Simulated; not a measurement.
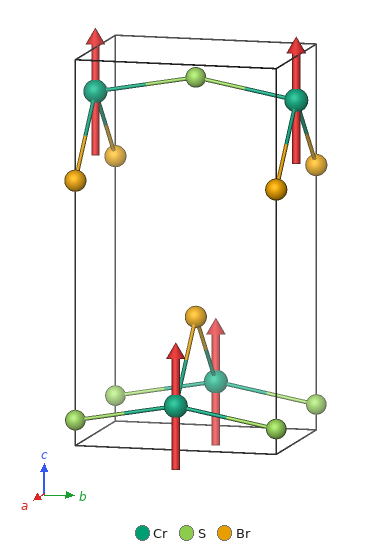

View slightly off an axis, drawn as a ball-and-stick model. The edges of the simulation cell are marked. Arrows are the site magnetic moments above 0.25 μB (those induced on non-metal atoms are left out); longer means larger, and red and blue are up and down (without spin-orbit coupling the axis itself is arbitrary).

This is the state reached for CrSBr. Calculation details: unnamed code, DFT r2SCAN, scalar-relativistic, plane waves, PAW; E_cut = 500 eV, the zone sampled with 8×6×4 points, Gaussian smearing of 0.05 eV, collinear spins.

Question: What order do the moments form, and how large are they?

Answer: Ferromagnetic (within this cell). Site moments: 2 Cr +2.8 μB. The net spin moment of the whole cell is 6.0 μB, including what lies between the atoms and on sites without an arrow.

The model was built from a structure listed in the Materials Project. It was relaxed at fixed volume with DFT r2SCAN, scalar-relativistic, plane waves, PAW.

The r2SCAN fixed-volume relaxation behind this (6 atoms in its input) took 2.6 min of wall time on 4 threads of Arm Neoverse V2, with a peak memory of 1.2 GiB. The host was shared, and the program was a development build.
